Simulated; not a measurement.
# ZnGa2F: a trial structure relaxed, part 2 of 4

Where does this trial cell of ZnGa2F go when cell and atoms are let free?

DFT PBE, scalar-relativistic, plane waves, PAW.

## (4) Rough relaxation on the coarse mesh

Input file input.yaml:

```yaml
crystal:
  lattice:
    - [3.83743396, 0.0, 0.0]
    - [0.0, 3.83743396, 0.0]
    - [0.0, 0.0, 4.08164444]
  atoms:
    - { symbol: Zn, position: [0.5, 0.5, 0.0] }
    - { symbol: Ga, position: [0.5, 0.0, 0.5] }
    - { symbol: Ga, position: [0.0, 0.5, 0.5] }
    - { symbol: F, position: [0.0, 0.0, 0.0] }
basis:
  ecutwfc: 420
kpoints:
  mp_grid: { grid: [4, 4, 4] }
hamiltonian:
  xc: pbe
scf:
  occupations: { method: gaussian, width: 0.1 }
  lower_state_search: "off"
output:
  forces: true
  stress: true
  eigenvalues: true
relax:
  adjacent_minimum: "off"
  f_tol: 0.04
  max_steps: 70
  cell: { stress_tol: 0.4 }
```

On the command line:

```bash
> dft run input.yaml --threads 1 --pin off --max-ram 2048MiB --backend cpu --events-out ev --progress --plain --runs-dir out
```

Output:

```text
Warning: RAYON_NUM_THREADS=1 ignored (pool sized by the plan → 1); use --threads N
Engine: dft, aarch64-unknown-linux-gnu
Pseudopotentials: kind: paw
Pseudopotential: Zn, paw, valence charge 12, recommended cutoff 420 eV (normal), Zn.paw
Pseudopotential: Ga, paw, valence charge 13, recommended cutoff 420 eV (normal), Ga.paw
Pseudopotential: F, paw, valence charge 7, recommended cutoff 420 eV (normal), F.paw
Functional definition: PBE
  parameter kappa = 0.804
  parameter beta = 0.06672455060314922
  exchange = pbe_x(kappa = kappa, mu = beta*pi^2/3)
  correlation = pbe_c(beta = beta)
Crystal: 4 atoms, lattice volume = 60.106 Å³
Basis set: ecut = 420 eV, 1197 PW (Γ), exchange–correlation on 54×54×60 points (8 copies of the dense FFT grid, shifted against one another)
Bands: 27, of which v1, the nominal top of the filled ones, is band 23 counted from 1 (22 counted from 0)
Symmetry: 16 space group operations
Space group: P4/mmm (ITA 123), of the structure as read, at distance tolerance 3.9e-5 Å
k-points: 18 of 64
Non-local potential: Zn, projectors of the file, l = 0: 2, l = 1: 2, l = 2: 3, l = 3: 1
Non-local potential: Ga, projectors of the file, l = 0: 2, l = 1: 2, l = 2: 3, l = 3: 1
Non-local potential: F, projectors of the file, l = 0: 2, l = 1: 2, l = 2: 1
PAW form: soft (Blöchl's): semilocal exchange-correlation on the pseudo side does not see the compensation charge
PAW one-centre angular grid: Zn, 590 points (default); XC on 64 Gauss nodes
PAW one-centre angular grid: Ga, 590 points (default); XC on 64 Gauss nodes
PAW one-centre angular grid: F, 110 points (default); XC on 64 Gauss nodes
Initial density: superposition of atomic densities (neutral atoms: chi_scale 0, normalization atom), corrected by the library's trained network
Initial wavefunctions: pseudopotential atomic-orbital guess
Functional: x = pbe(κ = 0.804, μ = 0.2195149727645171), c = pbe(β = 0.06672455060314922)
SCF iter   1: F=—  HF=-11692.339309 eV  |F-HF|=—  |Δ(HF+E_count)|=         —  Δρ=4.51e-3  dr2=2.04e-2  ethr=1.77e-3  ⟨swp⟩=5.3  Hψ=2017  notcnv=0
preconditioner: auto → Kerker (q_TF=auto, 2.600 Å⁻¹)  [metal: Δε(μ)=0.047 eV  Ē_g=14.035 eV  σ=0.100 eV  W_gap=0.26  n_scr=18 (ndim 8)  ℏωp=32.1 eV  f_vac=0.000  D(μ)=1.49/eV (n_scr^D=6)]
SCF iter   2: F=—  HF=-11692.335415 eV  |F-HF|=—  |Δ(HF+E_count)|=   3.89e-3  Δρ=2.78e-3  dr2=8.13e-3  ethr=4.53e-5  ⟨swp⟩=1.5  Hψ=724  notcnv=0
SCF iter   3: F=—  HF=-11692.334008 eV  |F-HF|=—  |Δ(HF+E_count)|=   1.41e-3  Δρ=1.60e-3  dr2=2.44e-3  ethr=1.81e-5  ⟨swp⟩=2.9  Hψ=932  notcnv=0
SCF iter   4: F=—  HF=-11692.333156 eV  |F-HF|=—  |Δ(HF+E_count)|=   8.51e-4  Δρ=3.85e-4  dr2=7.10e-5  ethr=5.43e-6  ⟨swp⟩=2.0  Hψ=870  notcnv=0
SCF iter   5: F=—  HF=-11692.333121 eV  |F-HF|=—  |Δ(HF+E_count)|=   3.49e-5  Δρ=2.20e-4  dr2=2.30e-5  ethr=1.58e-7  ⟨swp⟩=2.0  Hψ=852  notcnv=0
SCF iter   6: F=—  HF=-11692.333126 eV  |F-HF|=—  |Δ(HF+E_count)|=   4.77e-6  Δρ=1.27e-4  dr2=8.17e-6  ethr=5.12e-8  ⟨swp⟩=2.1  Hψ=703  notcnv=0
SCF iter   7: F=—  HF=-11692.333125 eV  |F-HF|=—  |Δ(HF+E_count)|=   1.28e-6  Δρ=3.07e-5  dr2=6.01e-7  ethr=1.82e-8  ⟨swp⟩=2.0  Hψ=645  notcnv=0
SCF iter   8: F=—  HF=-11692.333125 eV  |F-HF|=—  |Δ(HF+E_count)|=   9.29e-8  Δρ=1.72e-5  dr2=1.37e-7  ethr=1.33e-9  ⟨swp⟩=2.0  Hψ=874  notcnv=0
SCF iter   9: F=-11692.333125 eV  HF=-11692.333125 eV  |F-HF|=5.07e-9  |Δ(HF+E_count)|=   3.43e-8  Δρ=5.66e-6  dr2=1.60e-8  ethr=2.22e-10  ⟨swp⟩=5.4  Hψ=1955  notcnv=0
SCF 1 converged in 9 iterations: F = -11692.333125 eV  dr2 = 1.60e-8
relax step   1: F+E_penalty+E_count = -11692.33312489 eV  Δ(F+E_penalty+E_count) = +0.000e0 eV  max|allowed force component| = 3.841e-29 eV/Å  Δτ_max = 0.0000 Å  P = +7.385 GPa  Ω = 60.106 Å³  (9 SCF iters, dr2 threshold 1.00e-7 eV, accepted)
Crystal: 4 atoms, lattice volume = 66.728 Å³
Basis set: ecut = 420 eV, 1303 PW (Γ), exchange–correlation on 54×54×60 points (8 copies of the dense FFT grid, shifted against one another)
Initial density: handed on by an earlier stage of this run
Initial wavefunctions: those handed on with the density
iter 1 solved again at ethr=7.06e-4 eV; its pass at ethr=3.10e-3 eV (dr2=3.17e-1 eV) is discarded
SCF iter   1: F=—  HF=-11692.563220 eV  |F-HF|=—  |Δ(HF+E_count)|=         —  Δρ=1.73e-2  dr2=3.17e-1  ethr=7.06e-4  ⟨swp⟩=1.0  Hψ=2910  notcnv=0
preconditioner: auto → Kerker (q_TF=auto, 2.555 Å⁻¹)  [metal: Δε(μ)=0.034 eV  Ē_g=13.605 eV  σ=0.100 eV  W_gap=0.19  n_scr=18 (ndim 8)  ℏωp=30.5 eV  f_vac=0.000  D(μ)=1.46/eV (n_scr^D=6)]
SCF iter   2: F=—  HF=-11692.500787 eV  |F-HF|=—  |Δ(HF+E_count)|=   6.24e-2  Δρ=8.50e-3  dr2=5.16e-2  ethr=7.05e-4  ⟨swp⟩=2.0  Hψ=934  notcnv=0
SCF iter   3: F=—  HF=-11692.489740 eV  |F-HF|=—  |Δ(HF+E_count)|=   1.10e-2  Δρ=4.11e-3  dr2=3.21e-2  ethr=1.15e-4  ⟨swp⟩=1.4  Hψ=645  notcnv=0
SCF iter   4: F=—  HF=-11692.478180 eV  |F-HF|=—  |Δ(HF+E_count)|=   1.16e-2  Δρ=1.81e-3  dr2=1.30e-3  ethr=7.14e-5  ⟨swp⟩=2.0  Hψ=674  notcnv=0
SCF iter   5: F=—  HF=-11692.477759 eV  |F-HF|=—  |Δ(HF+E_count)|=   4.21e-4  Δρ=1.01e-3  dr2=4.51e-4  ethr=2.88e-6  ⟨swp⟩=2.0  Hψ=994  notcnv=0  defer=6
SCF iter   6: F=—  HF=-11692.477756 eV  |F-HF|=—  |Δ(HF+E_count)|=   3.41e-6  Δρ=3.19e-4  dr2=7.57e-5  ethr=1.00e-6  ⟨swp⟩=2.3  Hψ=741  notcnv=0  defer=6
SCF iter   7: F=—  HF=-11692.477834 eV  |F-HF|=—  |Δ(HF+E_count)|=   7.78e-5  Δρ=1.34e-4  dr2=1.18e-5  ethr=1.68e-7  ⟨swp⟩=2.0  Hψ=870  notcnv=0  defer=6
SCF iter   8: F=—  HF=-11692.477832 eV  |F-HF|=—  |Δ(HF+E_count)|=   1.35e-6  Δρ=4.07e-5  dr2=6.28e-7  ethr=2.62e-8  ⟨swp⟩=3.0  Hψ=946  notcnv=0  defer=6
SCF iter   9: F=-11692.477833 eV  HF=-11692.477833 eV  |F-HF|=2.78e-8  |Δ(HF+E_count)|=   8.02e-7  Δρ=1.08e-5  dr2=8.33e-8  ethr=8.89e-10  ⟨swp⟩=6.9  Hψ=2210  notcnv=0
SCF 2 converged in 9 iterations: F = -11692.477833 eV  dr2 = 8.33e-8
relax step   2: F+E_penalty+E_count = -11692.47783309 eV  Δ(F+E_penalty+E_count) = -1.447e-1 eV  max|allowed force component| = 2.753e-28 eV/Å  Δτ_max = 0.0000 Å  P = +0.300 GPa  Ω = 66.728 Å³  energy of the carried Pulay correction = -1.068e-2 eV  (9 SCF iters, dr2 threshold 4.00e-7 eV, accepted)
Crystal: 4 atoms, lattice volume = 67.061 Å³
Basis set: ecut = 420 eV, 1317 PW (Γ), exchange–correlation on 54×54×60 points (8 copies of the dense FFT grid, shifted against one another)
iter 1 solved again at ethr=7.70e-6 eV; its pass at ethr=3.10e-3 eV (dr2=3.47e-3 eV) is discarded
SCF iter   1: F=—  HF=-11692.483006 eV  |F-HF|=—  |Δ(HF+E_count)|=         —  Δρ=1.79e-3  dr2=3.62e-3  ethr=7.70e-6  ⟨swp⟩=2.0  Hψ=2817  notcnv=0
preconditioner: auto → Kerker (q_TF=auto, 2.553 Å⁻¹)  [metal: Δε(μ)=0.087 eV  Ē_g=13.554 eV  σ=0.100 eV  W_gap=0.46  n_scr=18 (ndim 8)  ℏωp=30.4 eV  f_vac=0.000  D(μ)=1.68/eV (n_scr^D=6)]
SCF iter   2: F=—  HF=-11692.482387 eV  |F-HF|=—  |Δ(HF+E_count)|=   6.20e-4  Δρ=9.75e-4  dr2=1.21e-3  ethr=7.70e-6  ⟨swp⟩=2.0  Hψ=547  notcnv=0
SCF iter   3: F=—  HF=-11692.482132 eV  |F-HF|=—  |Δ(HF+E_count)|=   2.55e-4  Δρ=5.37e-4  dr2=5.07e-4  ethr=2.68e-6  ⟨swp⟩=1.9  Hψ=534  notcnv=0
SCF iter   4: F=—  HF=-11692.481995 eV  |F-HF|=—  |Δ(HF+E_count)|=   1.37e-4  Δρ=1.88e-4  dr2=1.59e-5  ethr=1.13e-6  ⟨swp⟩=2.0  Hψ=641  notcnv=0
SCF iter   5: F=—  HF=-11692.482110 eV  |F-HF|=—  |Δ(HF+E_count)|=   1.14e-4  Δρ=1.29e-4  dr2=7.36e-6  ethr=3.54e-8  ⟨swp⟩=2.2  Hψ=825  notcnv=0
SCF iter   6: F=—  HF=-11692.482106 eV  |F-HF|=—  |Δ(HF+E_count)|=   3.79e-6  Δρ=3.45e-5  dr2=7.98e-7  ethr=1.64e-8  ⟨swp⟩=2.1  Hψ=676  notcnv=0
SCF iter   7: F=-11692.482106 eV  HF=-11692.482106 eV  |F-HF|=2.18e-7  |Δ(HF+E_count)|=   1.18e-7  Δρ=1.97e-5  dr2=2.46e-7  ethr=8.89e-10  ⟨swp⟩=6.8  Hψ=2353  notcnv=0
SCF 3 converged in 7 iterations: F = -11692.482106 eV  dr2 = 2.46e-7
relax step   3: F+E_penalty+E_count = -11692.48210564 eV  Δ(F+E_penalty+E_count) = -4.273e-3 eV  max|allowed force component| = 8.875e-30 eV/Å  Δτ_max = 0.0000 Å  P = -0.107 GPa  Ω = 67.061 Å³  energy of the carried Pulay correction = -1.119e-2 eV  (7 SCF iters, dr2 threshold 4.00e-7 eV, accepted)
[... 13 lines left out ...]
relax step   4: F+E_penalty+E_count = -11692.50585339 eV  Δ(F+E_penalty+E_count) = -2.375e-2 eV  max|allowed force component| = 2.919e-29 eV/Å  Δτ_max = 0.0000 Å  P = -0.685 GPa  Ω = 67.236 Å³  energy of the carried Pulay correction = -1.143e-2 eV  (8 SCF iters, dr2 threshold 4.00e-7 eV, accepted)
[... 13 lines left out ...]
relax step   5: F+E_penalty+E_count = -11692.50327653 eV  Δ(F+E_penalty+E_count) = +2.577e-3 eV  max|allowed force component| = 1.143e-28 eV/Å  Δτ_max = 0.0000 Å  P = -0.433 GPa  Ω = 66.396 Å³  energy of the carried Pulay correction = -1.012e-2 eV  (8 SCF iters, dr2 threshold 4.00e-7 eV, rejected (line search))
[... 14 lines left out ...]
relax step   6: F+E_penalty+E_count = -11692.51302196 eV  Δ(F+E_penalty+E_count) = -7.169e-3 eV  max|allowed force component| = 8.924e-30 eV/Å  Δτ_max = 0.0000 Å  P = -0.235 GPa  Ω = 66.484 Å³  energy of the carried Pulay correction = -1.027e-2 eV  (9 SCF iters, accepted)
[... 11 lines left out ...]
relax step   7: F+E_penalty+E_count = -11692.54486619 eV  Δ(F+E_penalty+E_count) = -3.184e-2 eV  max|allowed force component| = 1.691e-29 eV/Å  Δτ_max = 0.0000 Å  P = +0.473 GPa  Ω = 66.484 Å³  stress off target by 8.47e-1 GPa  SCF on the basis re-selected at this cell (its energy is not comparable with the rows above)  (6 SCF iters)
[... 11 lines left out ...]
relax step   8: F+E_penalty+E_count = -11692.54976497 eV  Δ(F+E_penalty+E_count) = -4.899e-3 eV  max|allowed force component| = 2.465e-30 eV/Å  Δτ_max = 0.0000 Å  P = +0.169 GPa  Ω = 66.944 Å³  energy of the carried Pulay correction = -6.927e-4 eV  (6 SCF iters, dr2 threshold 4.00e-7 eV, accepted)
iter 1 solved again at ethr=4.27e-8 eV; its pass at ethr=3.10e-3 eV (dr2=1.92e-5 eV) is discarded
SCF iter   1: F=—  HF=-11692.550442 eV  |F-HF|=—  |Δ(HF+E_count)|=         —  Δρ=2.75e-4  dr2=1.91e-6  ethr=4.27e-8  ⟨swp⟩=2.8  Hψ=3139  notcnv=0
preconditioner: auto → Resta (q_TF=auto, 2.554 Å⁻¹)  ε∞=6.1  [insulator: Δε(μ)=0.191 eV  Ē_g=13.526 eV  σ=0.100 eV  W_gap=0.57  n_scr=18 (ndim 8)  ℏωp=30.4 eV  f_vac=0.000  D(μ)=1.58/eV (n_scr^D=6)  ε∞_Penn≈6.1]
SCF iter   2: F=—  HF=-11692.550660 eV  |F-HF|=—  |Δ(HF+E_count)|=   2.18e-4  Δρ=1.39e-4  dr2=4.94e-7  ethr=4.25e-9  ⟨swp⟩=2.2  Hψ=739  notcnv=0
SCF iter   3: F=—  HF=-11692.550748 eV  |F-HF|=—  |Δ(HF+E_count)|=   8.82e-5  Δρ=1.48e-5  dr2=2.22e-8  ethr=1.10e-9  ⟨swp⟩=2.0  Hψ=877  notcnv=0
SCF iter   4: F=—  HF=-11692.550749 eV  |F-HF|=—  |Δ(HF+E_count)|=   7.48e-7  Δρ=2.81e-6  dr2=3.26e-9  ethr=4.93e-11  ⟨swp⟩=2.0  Hψ=871  notcnv=0
iter 5 did not close the SCF: its close was put off for the readings that it lacked (scf_convergence_deferred on its scf_iter line)
SCF iter   5: F=-11692.550749 eV  HF=-11692.550749 eV  |F-HF|=2.48e-9  |Δ(HF+E_count)|=  6.17e-10  Δρ=1.22e-6  dr2=9.34e-10  ethr=7.25e-12  ⟨swp⟩=2.2  Hψ=821  notcnv=0
SCF iter   6: F=-11692.550749 eV  HF=-11692.550749 eV  |F-HF|=3.89e-10  |Δ(HF+E_count)|=   2.72e-9  Δρ=6.82e-7  dr2=2.22e-10  ethr=2.07e-12  ⟨swp⟩=2.2  Hψ=1827  notcnv=0
SCF 9 converged in 6 iterations: F = -11692.550749 eV  dr2 = 2.22e-10
relax step   9: F+E_penalty+E_count = -11692.55074888 eV  Δ(F+E_penalty+E_count) = -9.839e-4 eV  max|allowed force component| = 6.508e-30 eV/Å  Δτ_max = 0.0000 Å  P = +0.174 GPa  Ω = 66.944 Å³  stress off target by 2.62e-1 GPa  SCF on the basis re-selected at this cell (its energy is not comparable with the rows above)  (6 SCF iters)
basis re-selected at this cell: Δ(F+E_penalty+E_count) = -9.839e-4 eV, ΔP = +0.005 GPa vs the last step (what re-selecting the basis moved, of the pressure what is left beyond the Pulay correction that the steps carried, after the strain that the cell walked since its last selection, with what the two solves' SCF thresholds leave and, on support functions, any second-order correction that the steps lacked; it is no measure of the basis error at this ecutwfc). This SCF's stress stands 2.62e-1 GPa from its target on what of the cell is left free (relax.cell.stress_tol is 4.00e-1 GPa) and its largest allowed force component is 6.51e-30 eV/Å (relax.f_tol is 4.00e-2 eV/Å): within both
SCF converged after 6 iterations
Free energy (F): -11692.550749 eV
Harris-Foulkes:  -11692.550749 eV  (|F-HF|=3.89e-10)
Internal energy: -11692.542847 eV  (E = F + TS)
E sigma→0 (E₀):  -11692.546798 eV
Entropy (-TS):   -0.007902 eV (-1.975 meV/atom)
Fermi energy:    8.426553 eV
--- Per-component energies (eV) ---
  E_band       = -100.625888
  E_kinetic    = 563.275499
  E_local      = -5781.150823  (includes V_loc(G=0)·N_el)
  E_nonlocal   = 1528.130613
  E_hartree    = 2562.153218
  E_xc         = -354.848116
  E_vxc        = -268.846958  (∫ρ·V_xc dr)
  E_paw        = -5994.542419  (= ΣΔE_a)
  E_vpaw       = -1266.342331  (= ΣTr[D̂ρ^β])
  E_aug_tail   = 0.001524  (compensation charges beyond the density's cutoff)
  E_ewald      = -4215.562344
  E_smearing   = -0.007902  (= −TS)
  E_closure    = 0.000000  (closes the sum)
  Σ components = -11692.550749   (vs F -11692.550749, Δ=0.00e0)
--- Forces (eV/Å), atoms counted from 1 ---
  atom   1  Zn    -0.00000000    -0.00000000     0.00000000
  atom   2  Ga     0.00000000    -0.00000000     0.00000000
  atom   3  Ga    -0.00000000     0.00000000     0.00000000
  atom   4  F     -0.00000000    -0.00000000     0.00000000
  max |Σ_I F_I| component: 3.94e-30 eV/Å
--- Stress (GPa, compression-positive) ---
        0.262024       0.000000       0.000000
        0.000000       0.262024       0.000000
        0.000000       0.000000      -0.003436
  P = ⅓ Tr σ = 0.1735 GPa (1.735 kbar)
--- Band table (eV; the first three rows and the last of 18) ---
  k-point 0: bands = ["-14.2496", "-6.9781", "-6.9275", "-6.8602", "-6.8287", "-6.8287", "-6.7698", "-6.7408", "-6.7408", "-6.6790", "-6.6234", "-1.0202", "1.0069", "1.1884", "1.1884", "1.1886", "1.2235", "3.6489", "3.6489", "3.8491", "6.4554", "8.2492", "8.2492", "9.2087", "9.5456", "14.5021", "14.8810"]
  k-point 1: bands = ["-14.2313", "-6.9766", "-6.9232", "-6.8522", "-6.8366", "-6.8366", "-6.7574", "-6.7436", "-6.7436", "-6.6742", "-6.6233", "-0.7206", "1.0378", "1.1131", "1.1131", "1.2111", "1.2245", "3.6166", "3.8652", "3.8652", "6.3425", "6.7989", "8.5111", "8.5111", "11.7320", "12.6437", "14.1495"]
  k-point 2: bands = ["-14.2129", "-6.9751", "-6.9206", "-6.8445", "-6.8445", "-6.8432", "-6.7464", "-6.7463", "-6.7463", "-6.6679", "-6.6233", "-0.3377", "1.0450", "1.0450", "1.0687", "1.2255", "1.2356", "3.4353", "4.0866", "4.0866", "4.8401", "7.3123", "8.8323", "8.8323", "11.0026", "13.1090", "13.1090"]
  k-point 17: bands = ["-14.1964", "-6.8995", "-6.8995", "-6.8660", "-6.8349", "-6.7905", "-6.7905", "-6.7521", "-6.7254", "-6.6832", "-6.6832", "0.8020", "0.8020", "1.2150", "1.2163", "1.2696", "2.9012", "3.2461", "3.2461", "4.2096", "4.2096", "4.5765", "6.1572", "8.9452", "8.9452", "9.0776", "16.1297"]
--- Relaxed structure (7 steps of the walk, 6 accepted, 2 SCFs on fresh bases) ---
  F+E_penalty+E_count = -11692.55074888 eV   max|allowed force component| = 6.508e-30 eV/Å   (the final SCF, on the basis selected at the relaxed cell)
  cell:  # Å, volume = 66.9440 Å³
    - [4.180913144024234, 1.1320362072298392e-33, 0.0]
    - [1.1320362072298392e-33, 4.180913144024234, 0.0]
    - [0.0, 0.0, 3.8297434536251957]
  atoms:
    - { symbol: Zn, position: [0.5, 0.5, 0.0] }
    - { symbol: Ga, position: [0.5, -9.557278152001182e-36, 0.5] }
    - { symbol: Ga, position: [3.4798294809850454e-34, 0.5, 0.5] }
    - { symbol: F, position: [-1.7624601145946794e-34, -4.7394297297359706e-35, 0.0] }
```

Run time: 24 s. Hardware: 1 thread of Arm Neoverse V1, shared host; peak memory 0.35 GiB.

Step by step:

```
step  energy from step 1 (eV/cell)  largest force component (eV/Å)  pressure (GPa)  volume (Å³)
   1                        0.0000                          0.0000            7.39        60.11
   2                       -0.1447                          0.0000            0.30        66.73
   3                       -0.1490                          0.0000           -0.11        67.06
   4                       -0.1727                          0.0000           -0.68        67.24
   5                       -0.1702                          0.0000           -0.43        66.40
   6                       -0.1799                          0.0000           -0.23        66.48
   7                       -0.2117                          0.0000            0.47        66.48
   8                       -0.2166                          0.0000            0.17        66.94
   9                       -0.2176                          0.0000            0.17        66.94
```

Step 1 is the start. Steps 7, 9 each repeat the geometry before them on a plane-wave basis chosen anew, so the energy can jump there without any move. Step 5 was tried and not accepted.

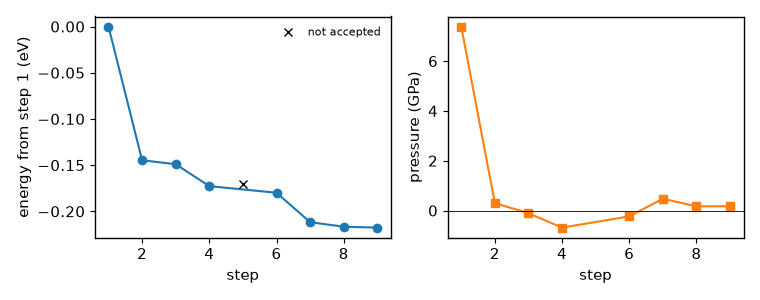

Energy and pressure along the relaxation.

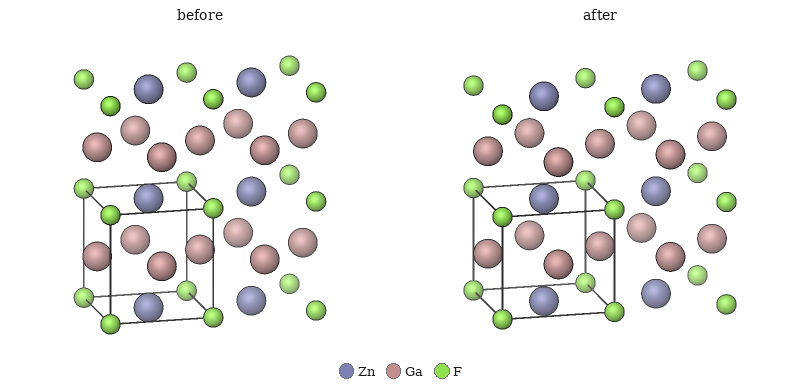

Before and after, at one scale.

|  | before | after | change |
| --- | --- | --- | --- |
| a (Å) | 3.837 | 4.181 | +9.0 % |
| b (Å) | 3.837 | 4.181 | +9.0 % |
| c (Å) | 4.082 | 3.830 | -6.2 % |
| volume (Å³/atom) | 15.03 | 16.74 | +11.4 % |
| shortest distance (Å) | 2.713 | 2.835 | +4.5 % |
| space group (0.01 Å) | P4/mmm | P4/mmm | same |

Forces and stress were held to the start's 16 operations: a distortion of lower symmetry was not tested.

## (5) Spin check on a coarse mesh

Input file input.yaml:

```yaml
crystal:
  lattice:
    - [4.180913144, 0.0, 0.0]
    - [0.0, 4.180913144, 0.0]
    - [0.0, 0.0, 3.8297434536]
  atoms:
    - { symbol: Zn, position: [0.5, 0.5, 0.0] }
    - { symbol: Ga, position: [0.5, 0.0, 0.5] }
    - { symbol: Ga, position: [0.0, 0.5, 0.5] }
    - { symbol: F, position: [0.0, 0.0, 0.0], spin: 1.0 }
basis:
  ecutwfc: 420
kpoints:
  mp_grid: { grid: [4, 4, 4] }
hamiltonian:
  xc: pbe
scf:
  occupations: { method: gaussian, width: 0.1 }
  lower_state_search: "off"
output:
  forces: true
  stress: true
  eigenvalues: true
  populations: true
magnetization:
  spin_polarized: true
```

On the command line:

```bash
> dft run input.yaml --threads 1 --pin off --max-ram 2048MiB --backend cpu --events-out ev --progress --plain --runs-dir out
```

Output (excerpt; [...] marks lines left out):

```text
[...]
SCF converged after 17 iterations
Magnetization: -0.0000 μB (22.5000 up, 22.5000 down)
Absolute magnetization: 0.0000 μB (∫|ρ↑−ρ↓|, with the PAW one-centre terms)
Spin contamination: 0.0000 ħ² per cell (⟨S²⟩ above its minimum at these occupations)
[...]
        0.000000       0.262039       0.000000
        0.000000       0.000000      -0.003476
  P = ⅓ Tr σ = 0.1735 GPa (1.735 kbar)
--- Band table (eV; the first three rows and the last of 36) ---
[... band rows left out ...]
[...]
--- Löwdin populations: 4 sites ---
  site symbol       q [e]    m [muB]
     0     Zn     10.8662    -0.0000
     1     Ga     13.2166    -0.0000
     2     Ga     13.2166    -0.0000
     3      F      7.5339    -0.0000
  spilling = 0.003702 (of n_electrons = 45.000000)
```

Run time: 9.1 s. Hardware: 1 thread of Arm Neoverse V1, shared host; peak memory 0.36 GiB.

By site:

```csv
atom,Löwdin electrons
Zn1,10.87
Ga2,13.22
Ga3,13.22
F4,7.53
```

The Löwdin counts miss 0.17 of the 45 electrons, which the atomic orbitals do not span, so they are no charges.

The same cell is solved with trial moments on F. The largest site moment that stays is 0.00 μB and the cell's total 0.00 μB. The workflow keeps spin only above 0.25 μB on a site, so the next run goes without spin.

[end of part 2 of 4]
